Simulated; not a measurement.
**CH$_{3}$AlS$_{2}$: geometry relaxation (part 1 of 2)**

System: CH$_{3}$AlS$_{2}$.
Method: RKS PBE-D4/def2-SVP.

Figures and captions count atoms from 1; the log counts them from 0 in places.

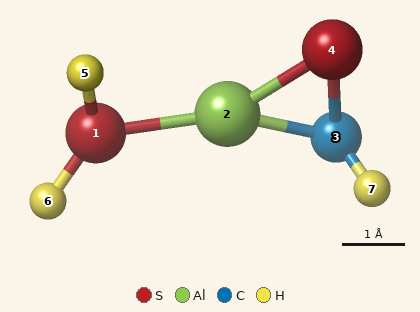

Fig. 1: The structure as given in the input (ball-and-stick view, seen at a tilt; atoms are numbered from 1 in the order of the input). Sticks mark near contacts. Bond lengths as drawn: Al–C 1.90 Å, Al–S 2.11 to 2.16 Å, C–H 1.09 Å, C–S 1.92 Å and H–S 1.35 to 1.36 Å.

Input
```yaml
crystal:
  periodic: [false, false, false]
  atoms:
    - {symbol: S, position_ang: [-2.644769, 0.206667, -0.184282]}
    - {symbol: Al, position_ang: [-0.487646, 0.128545, -0.097732]}
    - {symbol: C, position_ang: [1.171684, -0.622851, 0.456446]}
    - {symbol: S, position_ang: [1.386305, 0.937966, -0.641603]}
    - {symbol: H, position_ang: [-2.622611, 1.306666, -0.959591]}
    - {symbol: H, position_ang: [-3.617761, -0.140446, 0.700251]}
    - {symbol: H, position_ang: [1.588045, -0.460767, 1.447391]}
basis:
  gaussian: {orbitals: def2-SVP}
hamiltonian: {xc: pbe, dispersion: d4}
relax: {f_tol: 0.03, max_steps: 250}
```

Launched with:
```bash
dft run in.yaml --threads 2 --pin off --events-out ev --progress --plain --max-ram 4352MiB
```

The program's output
```
Functional definition: PBE
  name "PBE"
  cite "Perdew, Burke & Ernzerhof, Phys. Rev. Lett. 77, 3865 (1996) doi:10.1103/PhysRevLett.77.3865"
  parent pbe
  parameter kappa = 0.804
  parameter beta = 0.06672455060314922
  exchange = pbe_x(kappa = kappa, mu = beta*pi^2/3)
  correlation = pbe_c(beta = beta)
935 factors; their error is unknown
mean field evaluation 1: about -29307.5119 eV, gradient 7.1e1 eV
mean field evaluation 2: about -29060.3952 eV, gradient 2.0e2 eV
mean field evaluation 4: about -29315.8811 eV, gradient 5.0e1 eV
mean field evaluation 8: about -29322.0299 eV, gradient 2.2e1 eV
mean field evaluation 16: about -29324.6492 eV, gradient 8.3e-5 eV
mean field -29324.64918603 eV, -1077.6609806253 hartree, gradient 8.2e-6 eV, S^2 0.000000; 1 other end points of the search recorded, 0 dependent functions left out
the calculation of the forces begins
reference -29324.64922372 eV, -1077.6609820105 hartree; 27, 27 occupied and 56, 56 virtual orbitals, 935 factors
relax step   1: F+E_penalty+E_count = -29324.82361885 eV  Δ(F+E_penalty+E_count) = +0.000e0 eV  max|allowed force component| = 1.928e0 eV/Å  Δτ_max = 0.0000 Å  (86 SCF iters, accepted)
these checks for a lower state are left out or cut short: starts, cluster_reference, orbital_swaps, neighbouring_geometries, increment
935 factors; their error is unknown
mean field evaluation 32: about -29325.2602 eV, gradient 3.2e-4 eV
mean field -29325.26015607 eV, -1077.6834333602 hartree, gradient 1.3e-5 eV, S^2 0.000000; 1 other end points of the search recorded, 0 dependent functions left out
[... from here on the field's lines of each further geometry are left out, up to the last ...]
relax step   2: F+E_penalty+E_count = -29325.43100335 eV  Δ(F+E_penalty+E_count) = -6.074e-1 eV  max|allowed force component| = 1.387e0 eV/Å  Δτ_max = 0.1935 Å  (73 SCF iters, accepted)
relax step   3: F+E_penalty+E_count = -29325.86970770 eV  Δ(F+E_penalty+E_count) = -4.387e-1 eV  max|allowed force component| = 1.734e0 eV/Å  Δτ_max = 0.1949 Å  (78 SCF iters, accepted)
relax step   4: F+E_penalty+E_count = -29326.41484322 eV  Δ(F+E_penalty+E_count) = -5.451e-1 eV  max|allowed force component| = 1.806e0 eV/Å  Δτ_max = 0.1921 Å  (79 SCF iters, accepted)
relax step   5: F+E_penalty+E_count = -29327.13931604 eV  Δ(F+E_penalty+E_count) = -7.245e-1 eV  max|allowed force component| = 1.403e0 eV/Å  Δτ_max = 0.1955 Å  (76 SCF iters, accepted)
relax step   6: F+E_penalty+E_count = -29327.58274438 eV  Δ(F+E_penalty+E_count) = -4.434e-1 eV  max|allowed force component| = 1.324e0 eV/Å  Δτ_max = 0.1981 Å  (41 SCF iters, accepted)
relax step   7: F+E_penalty+E_count = -29327.85677405 eV  Δ(F+E_penalty+E_count) = -2.740e-1 eV  max|allowed force component| = 9.149e-1 eV/Å  Δτ_max = 0.1950 Å  (33 SCF iters, accepted)
relax step   8: F+E_penalty+E_count = -29327.94515942 eV  Δ(F+E_penalty+E_count) = -8.839e-2 eV  max|allowed force component| = 8.414e-1 eV/Å  Δτ_max = 0.1920 Å  (33 SCF iters, accepted)
relax step   9: F+E_penalty+E_count = -29327.83178891 eV  Δ(F+E_penalty+E_count) = +1.134e-1 eV  max|allowed force component| = 1.210e0 eV/Å  Δτ_max = 0.1949 Å  (35 SCF iters, rejected (line search))
relax step  10: F+E_penalty+E_count = -29328.00156819 eV  Δ(F+E_penalty+E_count) = -5.641e-2 eV  max|allowed force component| = 7.589e-1 eV/Å  Δτ_max = 0.0949 Å  (28 SCF iters, accepted)
relax step  11: F+E_penalty+E_count = -29328.02450434 eV  Δ(F+E_penalty+E_count) = -2.294e-2 eV  max|allowed force component| = 4.429e-1 eV/Å  Δτ_max = 0.1000 Å  (29 SCF iters, accepted)
relax step  12: F+E_penalty+E_count = -29328.04731948 eV  Δ(F+E_penalty+E_count) = -2.282e-2 eV  max|allowed force component| = 2.003e-1 eV/Å  Δτ_max = 0.1466 Å  (29 SCF iters, accepted)
relax step  13: F+E_penalty+E_count = -29328.05484303 eV  Δ(F+E_penalty+E_count) = -7.524e-3 eV  max|allowed force component| = 4.845e-1 eV/Å  Δτ_max = 0.1988 Å  (29 SCF iters, accepted)
relax step  14: F+E_penalty+E_count = -29328.05841040 eV  Δ(F+E_penalty+E_count) = -3.567e-3 eV  max|allowed force component| = 6.033e-1 eV/Å  Δτ_max = 0.1961 Å  (29 SCF iters, accepted)
relax step  15: F+E_penalty+E_count = -29328.09178613 eV  Δ(F+E_penalty+E_count) = -3.338e-2 eV  max|allowed force component| = 3.092e-1 eV/Å  Δτ_max = 0.1406 Å  (28 SCF iters, accepted)
relax step  16: F+E_penalty+E_count = -29328.10349071 eV  Δ(F+E_penalty+E_count) = -1.170e-2 eV  max|allowed force component| = 2.648e-1 eV/Å  Δτ_max = 0.1249 Å  (29 SCF iters, accepted)
relax step  17: F+E_penalty+E_count = -29328.11539066 eV  Δ(F+E_penalty+E_count) = -1.190e-2 eV  max|allowed force component| = 3.335e-1 eV/Å  Δτ_max = 0.1589 Å  (29 SCF iters, accepted)
relax step  18: F+E_penalty+E_count = -29328.12698886 eV  Δ(F+E_penalty+E_count) = -1.160e-2 eV  max|allowed force component| = 4.817e-1 eV/Å  Δτ_max = 0.1916 Å  (29 SCF iters, accepted)
relax step  19: F+E_penalty+E_count = -29328.14577130 eV  Δ(F+E_penalty+E_count) = -1.878e-2 eV  max|allowed force component| = 8.524e-2 eV/Å  Δτ_max = 0.1999 Å  (29 SCF iters, accepted)
relax step  20: F+E_penalty+E_count = -29328.14815197 eV  Δ(F+E_penalty+E_count) = -2.381e-3 eV  max|allowed force component| = 1.267e-1 eV/Å  Δτ_max = 0.1409 Å  (29 SCF iters, accepted)
relax step  21: F+E_penalty+E_count = -29328.14489267 eV  Δ(F+E_penalty+E_count) = +3.259e-3 eV  max|allowed force component| = 2.531e-1 eV/Å  Δτ_max = 0.0906 Å  (29 SCF iters, rejected (line search))
relax step  22: F+E_penalty+E_count = -29328.15129875 eV  Δ(F+E_penalty+E_count) = -3.147e-3 eV  max|allowed force component| = 6.867e-2 eV/Å  Δτ_max = 0.0444 Å  (29 SCF iters, accepted)
relax step  23: F+E_penalty+E_count = -29328.15248209 eV  Δ(F+E_penalty+E_count) = -1.183e-3 eV  max|allowed force component| = 1.773e-2 eV/Å  Δτ_max = 0.0365 Å  (30 SCF iters, accepted)
relax step  24: F+E_penalty+E_count = -29328.15273883 eV  Δ(F+E_penalty+E_count) = -2.567e-4 eV  max|allowed force component| = 1.065e-1 eV/Å  Δτ_max = 0.0676 Å  (29 SCF iters, accepted)
relax step  25: F+E_penalty+E_count = -29328.15308895 eV  Δ(F+E_penalty+E_count) = -3.501e-4 eV  max|allowed force component| = 4.873e-2 eV/Å  Δτ_max = 0.0101 Å  (30 SCF iters, accepted)
relax step  26: F+E_penalty+E_count = -29328.15341009 eV  Δ(F+E_penalty+E_count) = -3.211e-4 eV  max|allowed force component| = 3.608e-2 eV/Å  Δτ_max = 0.0242 Å  (28 SCF iters, accepted)
relax step  27: F+E_penalty+E_count = -29328.15357834 eV  Δ(F+E_penalty+E_count) = -1.682e-4 eV  max|allowed force component| = 1.995e-2 eV/Å  Δτ_max = 0.0297 Å  (29 SCF iters, accepted)
relax step  28: F+E_penalty+E_count = -29328.15320845 eV  Δ(F+E_penalty+E_count) = +3.699e-4 eV  max|allowed force component| = 1.277e-1 eV/Å  Δτ_max = 0.0564 Å  (30 SCF iters, rejected (line search))
relax step  29: F+E_penalty+E_count = -29328.15375791 eV  Δ(F+E_penalty+E_count) = -1.796e-4 eV  max|allowed force component| = 3.040e-2 eV/Å  Δτ_max = 0.0258 Å  (29 SCF iters, accepted)
the calculation of the forces begins
reference -29327.94394775 eV, -1077.7820608852 hartree; 27, 27 occupied and 56, 56 virtual orbitals, 935 factors
relax step  30: F+E_penalty+E_count = -29328.15378927 eV  Δ(F+E_penalty+E_count) = -3.136e-5 eV  max|allowed force component| = 2.402e-2 eV/Å  Δτ_max = 0.0077 Å  (23 SCF iters, accepted)
935 factors; their error is unknown
mean field evaluation 288: about -29327.9439 eV, gradient 1.5e-5 eV
```

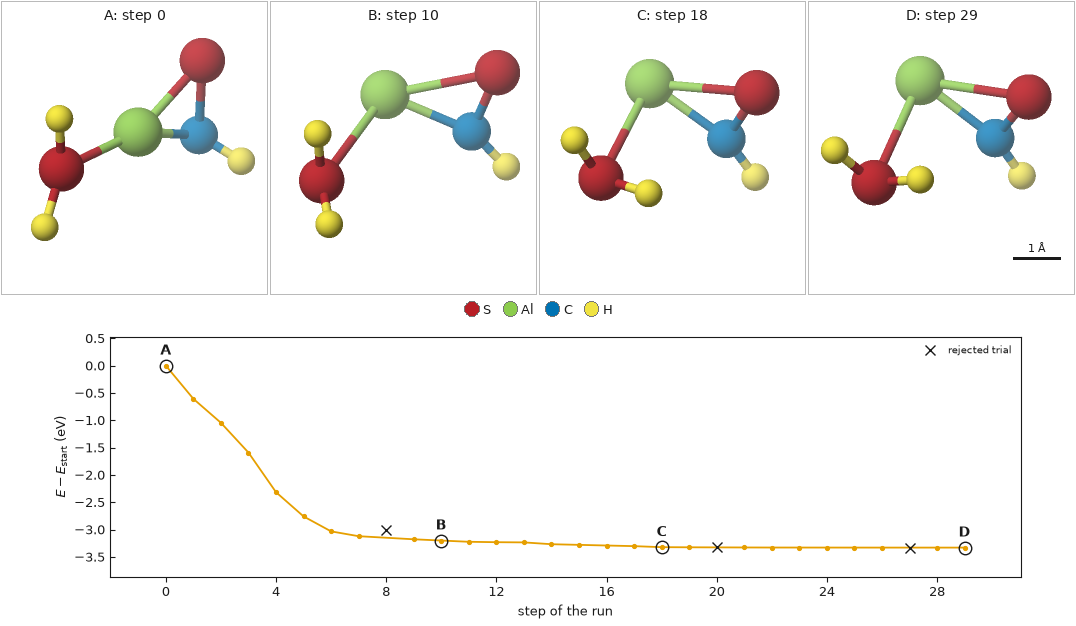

Fig. 2: Frames of the relaxation (ball-and-stick view, seen at a tilt) above the curves, on which the letters mark them (the first geometry is step 0 here and step 1 in the log).

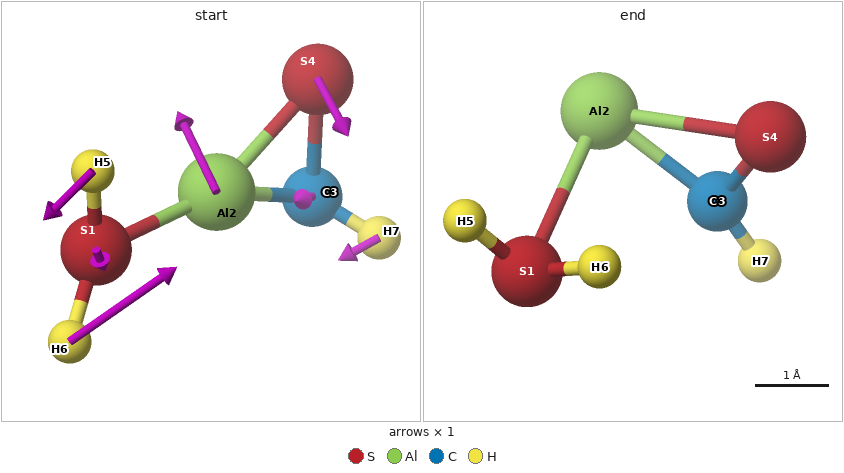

Fig. 3: Before (left) and after (right) the relaxation, at one scale (ball-and-stick view, seen at a tilt). The pink arrows give the displacements, at true length. H6 moves most after the best rigid fit: 1.83 Å. Largest moves by element: H 1.83 Å, Al 1.46 Å, S 1.12 Å, C 0.56 Å. Among the contacts that change: S1–Al2 2.160 → 2.901 Å, Al2–S4 2.112 → 2.628 Å, C3–S4 1.920 → 1.662 Å, Al2–C3 1.904 → 2.051 Å. Bonds break: S1–Al2 (2.16 → 2.90 Å). Among the angles that change: S1–Al2–C3 153.7° → 80.5°, S1–Al2–S4 149.5° → 88.6°, Al2–S1–H6 132.8° → 94.9°. The energy falls by 3.330 eV in 29 geometry steps. The largest force component goes from 1.9 to 0.024 eV/Å. The line search rejected the trial steps at points 8, 20, 27 (counted from 0) and went back. (Atoms are counted from 1 in the order of the input.)

```
mean field -29327.94391301 eV, -1077.7820596087 hartree, gradient 1.8e-5 eV, S^2 0.000000; 2 other end points of the search recorded, 0 dependent functions left out
the calculation of the forces begins
reference -29327.94394775 eV, -1077.7820608852 hartree; 27, 27 occupied and 56, 56 virtual orbitals, 935 factors
Total energy: -29328.15382400 eV, -1077.7897736955 hartree
Atom 0 at    -2.521216    -0.133159     0.070641 Å, force    -0.008096     0.024017    -0.004078 eV/Å
Atom 1 at    -0.045017    -0.257198    -1.435026 Å, force     0.004676     0.004352    -0.000040 eV/Å
Atom 2 at     0.715106    -0.296484     0.469534 Å, force    -0.005089    -0.003080    -0.000844 eV/Å
Atom 3 at     1.044959     1.328530     0.354321 Å, force    -0.002386    -0.013369     0.001970 eV/Å
Atom 4 at    -3.274851     0.540031    -0.844973 Å, force     0.012068    -0.011961     0.012884 eV/Å
Atom 5 at    -2.199583     1.017429     0.728022 Å, force    -0.002943    -0.011666    -0.006290 eV/Å
Atom 6 at     1.053849    -0.843370     1.378361 Å, force     0.001770     0.011706    -0.003602 eV/Å
Dipole moment:    -0.477035     0.086981     0.374637 e Å
```

Trajectory as extended XYZ (Å, eV, eV/Å), 30 frames, from step=1 to step=30
```
7
Properties=species:S:1:pos:R:3:forces:R:3 step=1 energy=-29324.82362
S    -2.6448    0.2067   -0.1843    0.6572  -0.7479  -1.3526
Al   -0.4876    0.1285   -0.0977    1.2639  -0.9868   0.0925
C     1.1717   -0.6229    0.4564   -1.3446   1.1087  -0.6662
S     1.3863    0.9380   -0.6416    1.0426   0.1106  -0.0873
H    -2.6226    1.3067   -0.9596   -0.2687   1.0980  -0.3946
H    -3.6178   -0.1404    0.7003   -1.9285  -0.3189   1.7813
H     1.5880   -0.4608    1.4474    0.5781  -0.2636   0.6269
7
Properties=species:S:1:pos:R:3:forces:R:3 step=2 energy=-29325.43100
S    -2.7079    0.0908   -0.3258    0.2276   0.0873  -0.9280
Al   -0.4706    0.0683   -0.2074    0.8140  -0.7355  -0.3425
C     1.1607   -0.5692    0.4913   -0.9770   1.3869  -0.2067
S     1.4672    0.9322   -0.6547    0.5107  -0.2917   0.3674
H    -2.6523    1.3896   -0.8638   -0.2109  -0.2898   0.4044
H    -3.6235   -0.0983    0.7822   -0.6893   0.2057   0.7574
H     1.5995   -0.4576    1.4992    0.3249  -0.3628  -0.0520
7
Properties=species:S:1:pos:R:3:forces:R:3 step=3 energy=-29325.86971
S    -2.7544   -0.0315   -0.4332    0.1052   1.6142   0.3615
Al   -0.4446   -0.0064   -0.3856    0.5272  -0.7246  -0.8547
C     1.1239   -0.4792    0.5261   -0.3945   1.7080   0.0343
S     1.5566    0.9575   -0.6249    0.1152  -0.7767   0.9629
H    -2.6827    1.3912   -0.7482   -0.3446  -1.7340   0.5297
H    -3.6390    0.0130    0.8521   -0.0883   0.2523  -0.3700
H     1.6134   -0.4888    1.5345    0.0797  -0.3391  -0.6636
7
Properties=species:S:1:pos:R:3:forces:R:3 step=4 energy=-29326.41484
S    -2.7391   -0.0403   -0.4001   -0.5500   1.2511   0.9115
Al   -0.4007   -0.0950   -0.5503    0.2434  -0.6646  -1.0819
C     1.0974   -0.4015    0.5450    0.1434   1.8056   0.0342
S     1.6119    0.9713   -0.5725    0.0610  -0.9835   1.2932
H    -2.7277    1.3571   -0.6946   -0.1429  -1.3536   0.3513
H    -3.6865    0.0754    0.8575    0.2404   0.1916  -0.7129
H     1.6179   -0.5111    1.5359    0.0045  -0.2466  -0.7955
7
Properties=species:S:1:pos:R:3:forces:R:3 step=5 energy=-29327.13932
S    -2.7490   -0.0291   -0.3413   -1.0959   0.1938   1.4029
Al   -0.3782   -0.1847   -0.7226    0.0823  -0.7529  -1.1766
C     1.0761   -0.2788    0.5548    0.2905   0.4256   0.7913
S     1.6589    0.9469   -0.4675    0.6447   0.2086   0.5822
H    -2.7497    1.3050   -0.6594   -0.0846  -0.2465   0.0881
H    -3.7242    0.1279    0.8505    0.4391   0.1633  -0.8933
H     1.6395   -0.5315    1.5063   -0.2762   0.0081  -0.7946
7
Properties=species:S:1:pos:R:3:forces:R:3 step=6 energy=-29327.58274
S    -2.7799   -0.0179   -0.2539   -1.1150  -0.7063   1.3241
Al   -0.3499   -0.2775   -0.8952    0.4840  -0.4265  -0.5011
C     1.0732   -0.2103    0.5630    0.0430  -0.7661   0.8492
S     1.7139    0.9716   -0.3822    0.6269   0.8142  -0.0726
H    -2.7641    1.2595   -0.6423   -0.1346   0.6598  -0.1405
H    -3.7642    0.1784    0.8392    0.5790   0.1620  -0.7794
H     1.6444   -0.5481    1.4922   -0.4833   0.2628  -0.6799
```

The run behind this (7 atoms in its input) needed 39 s of wall time on 2 threads of AMD EPYC 7B13. The host was shared, and the program was a development build.
